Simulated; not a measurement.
# Li5SbO5 (C2/m):V_Li (site 2), thermodynamic levels from a 88-atom cell

Charge states of V_Li (site 2) in Li5SbO5 (C2/m), set against the band edges. Model: a cell of 88 host atoms with 1 Li taken out.

Main program and level: unnamed code; place-levels on PBEsol runs: charge-transition levels and formation energies with image-charge correction and potential alignment at the atomic sites.

### 1. The starting structure

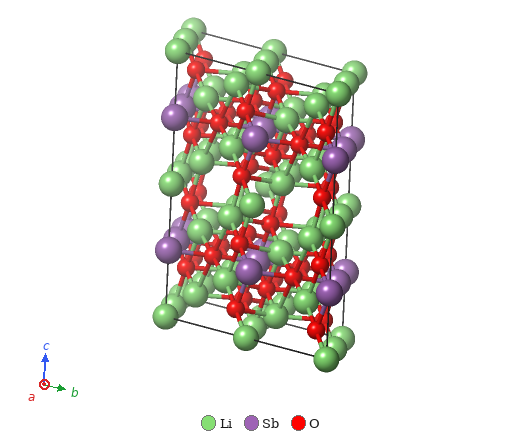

Start, viewed slightly off an axis; lithium green, antimony purple, oxygen red. Bonds to atoms that aren't drawn are left out. Some periodic images of atoms are drawn too.

The cell holds 87 atoms: 39 Li, 8 Sb and 40 O. Its edges and angles: a = 10.478 Å, b = 10.478 Å, c = 11.601 Å, α = 107.4°, β = 107.4°, γ = 45.2°. It derives from Li5SbO5 (space group C2/m). Nearest the centre at fractional (0.500, 0.500, 0.750): O83 at 1.95 Å, O22 at 1.95 Å, O20 at 2.12 Å, O86 at 2.12 Å, Li78 at 2.64 Å, Li16 at 2.64 Å, Sb72 at 2.90 Å, Sb82 at 2.90 Å.

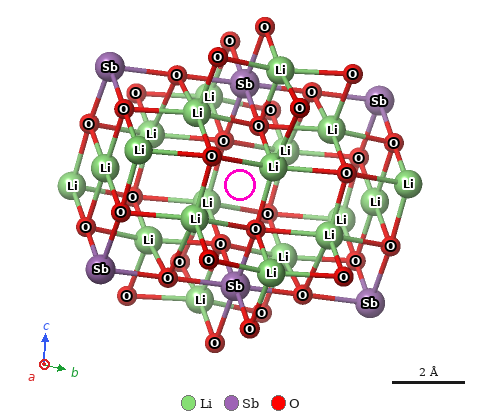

The atoms within 5 Å of the centre. A ring marks the centre wherever it is empty.

As a file:

```xyz
87
Lattice="9.6725 -4.0286 -0.0043 9.6725 4.0286 -0.0043 -3.7619 0.0000 10.9737" Properties=species:S:1:pos:R:3 pbc="T T T"
Li    1.5529    0.0000    3.6041
Li   -0.9405    0.0000    2.7434
Li    5.0423    0.0000    4.7159
Li    2.7493    0.0000    0.7667
Li    6.2387    0.0000    1.8784
Sb    0.0000    0.0000    0.0000
O    -0.1504    0.0000    4.5302
O     4.8363    0.0000   -0.0021
O     6.8633    0.0000    3.7355
O     0.9282    0.0000    1.7471
O     7.9420    0.0000    0.9524
Li   -0.3281    0.0000    9.0909
Li   -2.8214    0.0000    8.2302
Li    3.1614    0.0000   10.2027
Li    0.8683    0.0000    6.2535
Li    4.3578    0.0000    7.3653
Sb   -1.8809    0.0000    5.4868
O    -2.0313    0.0000   10.0170
O     2.9553    0.0000    5.4847
O     4.9824    0.0000    9.2223
O    -0.9527    0.0000    7.2339
O     6.0611    0.0000    6.4392
Li    6.3891    2.0143    3.6020
Li    3.8958    2.0143    2.7413
Li    9.8786    2.0143    4.7137
Li    7.5855    2.0143    0.7645
Li   11.0750    2.0143    1.8763
Sb    4.8363    2.0143   -0.0021
O     4.6858    2.0143    4.5281
O     9.6725    2.0143   -0.0043
O    11.6996    2.0143    3.7333
O     5.7645    2.0143    1.7450
O    12.7783    2.0143    0.9502
Li    4.5082    2.0143    9.0888
Li    2.0149    2.0143    8.2281
Li    7.9977    2.0143   10.2006
Li    5.7046    2.0143    6.2514
Li    9.1941    2.0143    7.3631
Sb    2.9553    2.0143    5.4847
O     2.8049    2.0143   10.0149
O     7.7916    2.0143    5.4826
O     9.8187    2.0143    9.2202
O     3.8836    2.0143    7.2318
O    10.8974    2.0143    6.4371
Li    6.3891   -2.0143    3.6020
Li    3.8958   -2.0143    2.7413
Li    9.8786   -2.0143    4.7137
Li    7.5855   -2.0143    0.7645
Li   11.0750   -2.0143    1.8763
Sb    4.8363   -2.0143   -0.0021
O     4.6858   -2.0143    4.5281
O     9.6725   -2.0143   -0.0043
O    11.6996   -2.0143    3.7333
O     5.7645   -2.0143    1.7450
O    12.7783   -2.0143    0.9502
Li    4.5082   -2.0143    9.0888
Li    2.0149   -2.0143    8.2281
Li    7.9977   -2.0143   10.2006
Li    5.7046   -2.0143    6.2514
Li    9.1941   -2.0143    7.3631
Sb    2.9553   -2.0143    5.4847
O     2.8049   -2.0143   10.0149
O     7.7916   -2.0143    5.4826
O     9.8187   -2.0143    9.2202
O     3.8836   -2.0143    7.2318
O    10.8974   -2.0143    6.4371
Li   11.2254    0.0000    3.5999
Li    8.7321    0.0000    2.7391
Li   14.7149    0.0000    4.7116
Li   12.4218    0.0000    0.7624
Li   15.9112    0.0000    1.8742
Sb    9.6725    0.0000   -0.0043
O     9.5221    0.0000    4.5259
O    14.5088    0.0000   -0.0064
O    16.5359    0.0000    3.7312
O    10.6008    0.0000    1.7428
O    17.6145    0.0000    0.9481
Li    9.3445    0.0000    9.0867
Li   12.8339    0.0000   10.1984
Li   10.5408    0.0000    6.2492
Li   14.0303    0.0000    7.3610
Sb    7.7916    0.0000    5.4826
O     7.6412    0.0000   10.0127
O    12.6279    0.0000    5.4804
O    14.6549    0.0000    9.2180
O     8.7198    0.0000    7.2296
O    15.7336    0.0000    6.4349
```

Screening for the image-charge correction: ε∞ = (3.28, 3.42, 3.24), ε0 = principal values (10.17, 11.71, 14.19), from a response run on this crystal (DFPT, PBEsol) at that run's own cell.

The cell's shortest repeat is 8.1 Å.

### 2. Charge states

Levels follow from differences of total energies between charge states, each relaxed by itself.

Each atom starts 0.05 Å or so off its site in a random direction: a symmetric start keeps its symmetry, and would miss off-centre moves and Jahn–Teller distortions. Forces are taken at one point at (¼, ¼, ¼). The cell holds 1 electron more than the neutral one, with a uniform background that keeps it neutral on the whole.

The sampling was tested on the host first: at the k-points planned (1x1x1 shifted 0.25 0.25 0.25) its energy lies -0.001 eV an atom from the dense-mesh value, under the bound of 0.02 eV set for this test; that bounds the host's error, not the defect's.

One state's input; the others differ in charge, spin, start and seed, and in occupations where the table says so.

qm1.relax/input.yaml reads:

```yaml
crystal:
  lattice:
    - [4.83626049, -2.01428815, -0.002135]
    - [4.83626049, 2.01428815, -0.002135]
    - [-1.88092547, 0.0, 5.48682516]
  atoms:
    - { symbol: Li, position: [0.28832333, 0.28832333, 0.65709259] }
    - { symbol: Li, position: [0.0, 0.0, 0.5] }
    - { symbol: Li, position: [0.6885477, 0.6885477, 0.86002782] }
    - { symbol: Li, position: [0.3114523, 0.3114523, 0.13997218] }
    - { symbol: Li, position: [0.71167667, 0.71167667, 0.34290741] }
    - { symbol: Sb, position: [0.0, 0.0, 0.0] }
    - { symbol: O, position: [0.14502679, 0.14502679, 0.82576217] }
    - { symbol: O, position: [0.5, 0.5, 0.0] }
    - { symbol: O, position: [0.84208943, 0.84208943, 0.68146151] }
    - { symbol: O, position: [0.15791057, 0.15791057, 0.31853849] }
    - { symbol: O, position: [0.85497321, 0.85497321, 0.17423783] }
  supercell: [2, 2, 2]
  defects: [{ vacancy: 78 }]
total_charge: -1
basis:
  ecutwfc: 420
  xc_grid: 2
hamiltonian:
  xc: pbesol
kpoints:
  mp_grid: { grid: [1, 1, 1], shift: [0.25, 0.25, 0.25] }
scf:
  occupations: { method: fixed }
  max_iter: 60
output:
  forces: true
  charged_corrections:
    epsilon: [3.28, 3.42, 3.24]
    static_epsilon: [[14.06, 0.0, 0.71], [0.0, 11.71, 0.0], [0.71, 0.0, 10.3]]
relax:
  f_tol: 0.02
  max_steps: 80
  random_displacement: { amplitude: 0.05, seed: 5321 }
checkpoint:
  write: "../qm1.relax.run"
  compress: false
  write_wavefunctions: true
  write_every: 100000
```

Run with:

```
$ dft run input.yaml --threads 4 --pin off --max-ram 7536MiB --backend cpu --events-out ev --progress --plain --runs-dir out
```

The relaxed structure is kept and the sampling changed to a 2×2×2 shifted mesh.

The run of this state that the levels use, under PBEsol:

qm1.point/input.yaml reads:

```yaml
crystal:
  checkpoint: "../qm1.relax.run"
  host: checkpoint
total_charge: -1
basis:
  ecutwfc: 420
  xc_grid: 2
hamiltonian:
  xc: pbesol
kpoints:
  mp_grid: { grid: [2, 2, 2], shift: [0.5, 0.5, 0.5] }
scf:
  occupations: { method: fermi_dirac, width: 0.01 }
  max_iter: 60
output:
  forces: true
  eigenvalues: true
  charged_corrections:
    epsilon: [3.28, 3.42, 3.24]
    static_epsilon: [[14.06, 0.0, 0.71], [0.0, 11.71, 0.0], [0.71, 0.0, 10.3]]
    defect_position: [0.5, 0.5, 0.75]
  eigenstates: { localisation: true }
  populations: true
  band_densities: [{ bands: [v1, v1] }, { bands: [c1, c1] }]
  write_density: true
  write_potential: true
  volumetric_format: npy
checkpoint:
  read: "../qm1.relax.run"
  write: "../qm1.point.run"
  compress: false
  write_wavefunctions: false
  write_every: 100000
```

Relaxations under PBEsol at one point at (¼, ¼, ¼); times on 4 threads of Arm Neoverse V1, shared host:

| charge | moment (μB) | occupations | outcome | steps | largest displacement against the far atoms (Å) | time |
| --- | --- | --- | --- | --- | --- | --- |
| −1 | 0 | fixed | converged | 8 | 0.30 | 2 min |
| 0 | 1 | fixed | converged | 6 | 0.26 | 4.3 min |
| +1 | 0 | fixed | not converged | - | - | 52 s |
| +1 | 0 | fermi-dirac | converged | 5 | 0.24 | 2 min |
| +1 | 2 | fixed | not converged | 2 | - | 4.3 min |
| +1 | 2 | fermi-dirac | converged | 6 | 0.24 | 5.8 min |

Single points under PBEsol at a 2×2×2 shifted mesh; times on 4 threads of Arm Neoverse V1, shared host:

| charge | moment (μB) | occupations | outcome | time |
| --- | --- | --- | --- | --- |
| −1 | 0 | fermi-dirac | converged | 2.2 min |
| 0 | 1 | fermi-dirac | converged | 6.1 min |
| +1 | 0 | fermi-dirac | converged | 2.9 min |
| +1 | 2 | fermi-dirac | converged | 6.7 min |

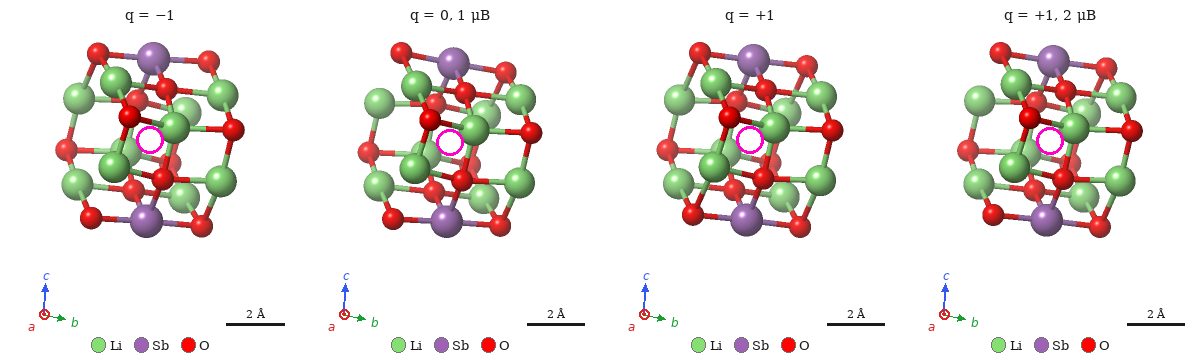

The structures near the centre after relaxation with PBEsol, by charge. A ring marks the centre wherever it is empty.

Distances (Å) from the ideal centre to the nearest atoms after relaxation with PBEsol:

| charge | moment (μB) | 1. | 2. | 3. | 4. | 5. | 6. |
| --- | --- | --- | --- | --- | --- | --- | --- |
| −1 | 0 | O 2.06 | O 2.06 | O 2.31 | O 2.31 | Li 2.37 | Li 2.37 |
| 0 | 1 | O 2.06 | O 2.07 | O 2.29 | O 2.30 | Li 2.43 | Li 2.44 |
| +1 | 0 | O 2.06 | O 2.07 | O 2.30 | O 2.30 | Li 2.43 | Li 2.44 |
| +1 | 2 | O 2.06 | O 2.07 | O 2.30 | O 2.30 | Li 2.44 | Li 2.44 |

### 3. Levels against the band edges, PBEsol

A charged cell interacts with its images and the background, and its potential has another zero than the host's. place-levels removes the first by a point-charge model, screened by the static dielectric constant since the ions have relaxed around the charge, and the second by comparing potentials at atoms far from the defect.

The host is a run of the defect-free crystal in the same cutoffs, grids and k-points, so that basis and sampling errors cancel in part in the differences. The host is run in a cell of 11 atoms on a matching mesh. Its band edges are searched through the zone by a band path, so the gap is smaller than, or equal to, that on the mesh. Chemical potentials are energies per atom of Li (bcc), run with the same functional and cutoff.

levels.point.yaml reads:

```yaml
host:
  run: host.point.run
states: [qm1.point.run, q0_M1.point.run, qp1.point.run, qp1_M2.point.run]
geometry_from:
  qm1.point.run: qm1.relax.run
  q0_M1.point.run: q0_M1.relax.run
  qp1.point.run: qp1.relax_smeared.run
  qp1_M2.point.run: qp1_M2.relax_smeared.run
  host.point.run: host.relax.run
chemical_potentials:
  Li:
    energy: -202.99658
    dataset: "<sha256 of the dataset>"
epsilon: [3.28, 3.42, 3.24]
static_epsilon:
  - [14.06, 0.0, 0.71]
  - [0.0, 11.71, 0.0]
  - [0.71, 0.0, 10.3]
vertical:
  - { from: qm1.point.run, to: qm1.point_neutral.run }
  - { from: qp1.point.run, to: qp1.point_neutral.run }
  - { from: qp1_M2.point.run, to: qp1_M2.point_neutral.run }
```

Run with:

```
$ dft place-levels levels.point.yaml -- --threads 4 --pin off --max-ram 7536MiB
```

Numbers of over 12 decimals in the logs are rounded to 6 here.

Log:

```text
[... repeated set-up lines and file paths are left out, and long positions are rounded to six places ...]
(+1/0) 0.000 eV above the valence edge (-0.199 eV without the band-filling correction), 3.125 eV under the conduction edge
(0/-1) 0.197 eV above the valence edge, 2.928 eV under the conduction edge
formation energy of charge +1: +4.277 eV with the Fermi level at the valence edge
formation energy of charge 0: +4.277 eV with the Fermi level at the valence edge
formation energy of charge -1: +4.474 eV with the Fermi level at the valence edge
vertical -1 to 0: no energy, since no alignment is typed
  the change from vertical[0].from (qm1.point.run) to vertical[0].to (qm1.point_neutral.run): by its potential at epsilon [3.28, 3.42, 3.24] it is spread over the cell along a vector, with an rms radius of about 5.7 Å (1.5 1.5 5.3 Å across the planes of the [...]
vertical +1 to 0: no energy, since no alignment is typed
  the change from vertical[1].from (qp1.point.run) to vertical[1].to (qp1.point_neutral.run): by its potential at epsilon [3.28, 3.42, 3.24] it is spread over the cell along a vector, with an rms radius of about 6.6 Å (2.7 2.7 5.3 Å across the planes of the [...]
vertical +1 to 0: no energy, since no alignment is typed
  the change from vertical[2].from (qp1_M2.point.run) to vertical[2].to (qp1_M2.point_neutral.run): by its potential at epsilon [3.28, 3.42, 3.24] it is spread over the cell along a vector, with an rms radius of about 7.1 Å (3.3 3.4 5.3 Å across the planes of [...]
  edges by pbesol, gap 3.125 eV; the host is sampled to repeats of 16.11 Å
  the defect's cells are sampled to repeats of 16.11 Å, like sampling
  charge +1: -81682.5016 eV with its correction of -0.031 eV, at epsilon [[14.06, 0, 0.71], [0, 11.71, 0], [0.71, 0, 10.3]], aligned at sites: -0.2056 eV, mean over 61 atomic sites at or beyond 4.03 Å from the defect at [0.5000, 0.5000, 0.7500], with [...]
  states[3] (qp1_M2.point.run): levels filled in part (TS 0.011 eV): its energy is of no whole electron's
  charge 0: +0.000 eV for its dipole among its images, +0.000 omitted
  states[1] (q0_M1.point.run): levels filled in part (TS 0.004 eV): its energy is of no whole electron's
  charge -1: -81672.4859 eV with its correction of +0.292 eV, at epsilon [[14.06, 0, 0.71], [0, 11.71, 0], [0.71, 0, 10.3]], aligned at sites: -0.1182 eV, mean over 61 atomic sites at or beyond 4.03 Å from the defect at [0.5000, 0.5000, 0.7500], with [...]
  charge +1: states[2] (qp1.point.run) stands 0.042 eV higher, with a moment of 0.00 μB against 2.00
  states[2] (qp1.point.run): levels filled in part (TS 0.025 eV): its energy is of no whole electron's
  of states[3] (qp1_M2.point.run): it parts from the run at its places by a charge that spreads by about 5.3 Å along one vector (1.9 Å or more is wide), by its potential at epsilon [3.28, 3.42, 3.24], taken for that of held ions (one typed too small widens [...]
  of states[1] (q0_M1.point.run): its alignment with the host at atomic sites is doubtful: the mean over the far sites moves by -0.0501 eV from their farther parts to their nearer, more than 0.05 eV. [...]
  of states[0] (qm1.point.run): it parts from the run at its places by a charge that spreads by about 5.3 Å along one vector (1.9 Å or more is wide), by its potential at epsilon [3.28, 3.42, 3.24], taken for that of held ions (one typed too small widens it), [...]
  of states[2] (qp1.point.run): it parts from the run at its places by a charge that spreads by about 5.3 Å along one vector (1.9 Å or more is wide), by its potential at epsilon [3.28, 3.42, 3.24], taken for that of held ions (one typed too small widens it), [...]
  of vertical[0].from (qm1.point.run): its displacements don't fall off away from the defect: farther atoms stand 0.098 Å off the host's places. [...]
  vertical[0].to (qm1.point_neutral.run): levels filled in part (TS 0.011 eV): its energy is of no whole electron's
  of vertical[0].to (qm1.point_neutral.run): its displacements don't fall off away from the defect: farther atoms stand 0.098 Å off the host's places. [...]
  vertical[1].from (qp1.point.run): levels filled in part (TS 0.025 eV): its energy is of no whole electron's
  of vertical[1].from (qp1.point.run): its displacements don't fall off away from the defect: farther atoms stand 0.074 Å off the host's places. [...]
  vertical[1].to (qp1.point_neutral.run): levels filled in part (TS 0.004 eV): its energy is of no whole electron's
  of vertical[1].to (qp1.point_neutral.run): its displacements don't fall off away from the defect: farther atoms stand 0.074 Å off the host's places. [...]
  vertical[2].from (qp1_M2.point.run): levels filled in part (TS 0.011 eV): its energy is of no whole electron's
  of vertical[2].from (qp1_M2.point.run): its displacements don't fall off away from the defect: farther atoms stand 0.074 Å off the host's places. [...]
  vertical[2].to (qp1_M2.point_neutral.run): levels filled in part (TS 0.004 eV): its energy is of no whole electron's
  of vertical[2].to (qp1_M2.point_neutral.run): its displacements don't fall off away from the defect: farther atoms stand 0.074 Å off the host's places. [...]
```

It took 0.53 s on 4 threads of Arm Neoverse V1, shared host.

Levels between the charges placed, in eV above the valence top:

|  | gap (eV) | (+1/0) | (0/−1) |
| --- | --- | --- | --- |
| PBEsol | 3.13 | 0.00 | 0.20 |

Corrections by state:

| charge | moment (μB) | image terms and alignment (eV) | band filling (eV) | ε used | over the lowest of its charge, as the program ranks them, band filling apart (eV) |
| --- | --- | --- | --- | --- | --- |
| +1 | 2.0 | -0.031 | -0.199 | principal values (10.17, 11.71, 14.19) | 0.000 |
| 0 | 1.0 | 0.000 | - | - | 0.000 |
| −1 | 0.0 | 0.292 | - | principal values (10.17, 11.71, 14.19) | 0.000 |
| +1 | 0.0 | -0.038 | - | principal values (10.17, 11.71, 14.19) | 0.042 |

The charged structures listed were also run neutral, and place-levels reads from each pair, by the potential or the spins, how wide the charge is by which they differ; that can be the carrier of either run.

| charge | rms radius (Å) | spread where it is widest against the cell (Å) | wide from (Å) | reading |
| --- | --- | --- | --- | --- |
| +1 | 7.1 | 5.30 | 1.90 | wide |
| −1 | 5.7 | 5.30 | 1.90 | wide |

The neutral runs of these pairs need not share the spin of the lowest neutral state, and very wide values only mean spread over the cell.

From the program's caveats on the states, each cut to its opening words:

- charge +1 (2 μB), −1, +1: it parts from the run at its places by a charge that spreads by about 5.3 Å along one vector (1.9 Å or more is wide), by its potential at epsilon [3.28, 3.42, [...]
- charge +1 (2 μB): a band-filling correction moves a carrier to the host's band edge, which changes its energy by -0.199 eV
- charge +1 (2 μB), +1: its displacements don't fall off away from the defect: farther atoms stand 0.074 Å off the host's places
- charge 0 (1 μB): its alignment with the host at atomic sites is doubtful: the mean over the far sites moves by -0.0501 eV from their farther parts to their nearer, more than [...]
- charge 0 (1 μB): its displacements don't fall off away from the defect: farther atoms stand 0.087 Å off the host's places
- charge −1: its displacements don't fall off away from the defect: farther atoms stand 0.098 Å off the host's places

Chemical potentials of the elements' reference phases, run alike. Formation energies (elemental references), with the Fermi level at the valence top and at the conduction bottom (gap 3.13 eV):

| charge | at valence top (eV) | at conduction bottom (eV) | correction included (eV) |
| --- | --- | --- | --- |
| +1 | 4.28 | 7.40 | -0.23 |
| 0 | 4.28 | 4.28 | 0.00 |
| −1 | 4.47 | 1.35 | 0.29 |

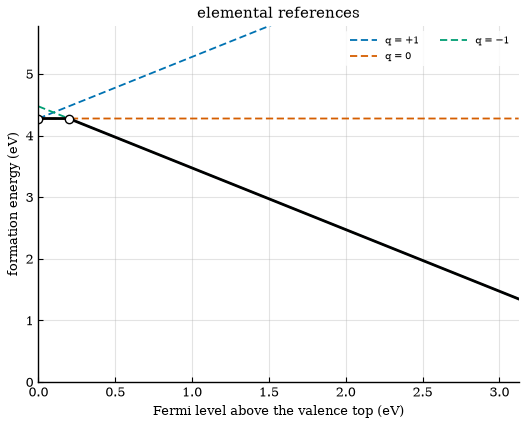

Formation energy against Fermi level; the thick line follows the lowest charge state and circles mark the transition levels.

The charge transition levels (eV, zero at the valence-band top of the host):

|  | conduction bottom | valence top |
| --- | --- | --- |
| V_Li2 | 3.13 | 0.00 |

|  | level | energy (eV) |
| --- | --- | --- |
| V_Li2 | (+1/0) | 0.00 |
| V_Li2 | (0/−1) | 0.20 |

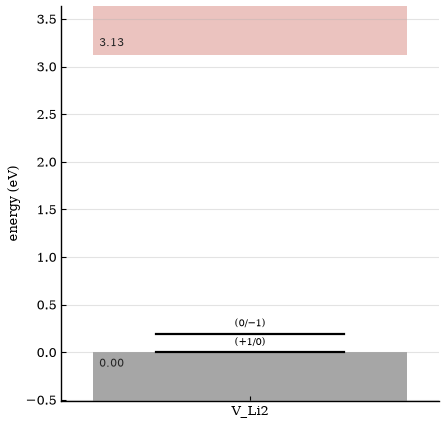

Charge transition levels. Shaded: valence and conduction bands.

### 4. Another choice

In this try the input is made faulty on purpose, to show what that does.

Another version of the file is tried.

levels.try0.yaml is levels.point.yaml with these lines changed:

```diff
+defect_position:
+  qm1.point.run: [0.62, 0.62, 0.87]
+  qp1.point.run: [0.0, 0.0, 0.25]
+  qp1_M2.point.run: [0.0, 0.0, 0.25]
```

Run with:

```
$ dft place-levels levels.try0.yaml -- --threads 4 --pin off --max-ram 7536MiB
```

Log:

```text
Error: states: the alignment at the far atoms does not stand for every charged run (states[2] (qp1.point.run): no potential alignment: what the cell's atoms and the host's sites leave over but for strayed atoms and the sites that these left (strays included: [...]
```

It took 0.5 s on 4 threads of Arm Neoverse V1, shared host.

The change: the charge placed away from the defect.

No levels were formed: the file was rejected.

### 5. Outcome

| Item | Value |
| --- | --- |
| gap of the host | 3.13 eV (PBEsol) |
| level (plus 1/0) | 0.00 eV above the valence top (-0.20 eV above the valence top without the band-filling term) |
| level (0/minus 1) | 0.20 eV above the valence top |
| lowest of the charges placed, just above the valence top (0.02 eV) | 0 |
| lowest of the charges placed, just below the conduction bottom (0.02 eV) | −1 |
| lowest formation energy at mid-gap of the charges run, elemental references | 2.91 eV |

Of the charges placed (−1, 0 and +1), the lowest changes at 0.20 eV (0/−1) above the valence top, in a gap of 3.13 eV. (0/−1) lies nearer to a band edge than the share of the finite-size correction in it (0.29 eV), and that correction holds for a localised charge alone. Charges below −1 were not placed, so these runs say nothing of levels that involve them. States placed: +1 at 2 μB and 0 μB; 0 at 1 μB; −1 at 0 μB. Other spin states or structures, where not listed, weren't placed. The program finds carriers beyond a band edge of the host and adds a band-filling term at charge +1 (-0.20 eV); steps to such a charge show no bound level, and a defect level inside a band would be read the same way. The program doubts the alignment of potentials for at least one state, a sign that the cell is small. Limits: the images are only 8.1 Å apart; PBEsol makes the gap too small and tends to spread out bound carriers; where a gas molecule sets a chemical potential or the host's formation energy, its binding is uncorrected; spin–orbit coupling, which can matter with heavy atoms, is left out.

[Logs are printed without paths, hosts, clocks, repeated set-up lines and the standing remarks that a program may print on its own settings, such as how far it seeks lower states.]

[Hosts, paths, dates, database ids (printed as entryN), source tags and the programs' standing remarks are cut or masked in the printed files.]

[Where a table of states has a column of steps, it counts the stored structures, which are thinned; the runs took as many ionic steps or more.]

[A defect's name tells the site on which it was built; relaxed atoms can leave that site.]

[For some hosts the program warned that the k-mesh of the response run may be too coarse for force constants and the static dielectric constant; such warnings are not shown here.]
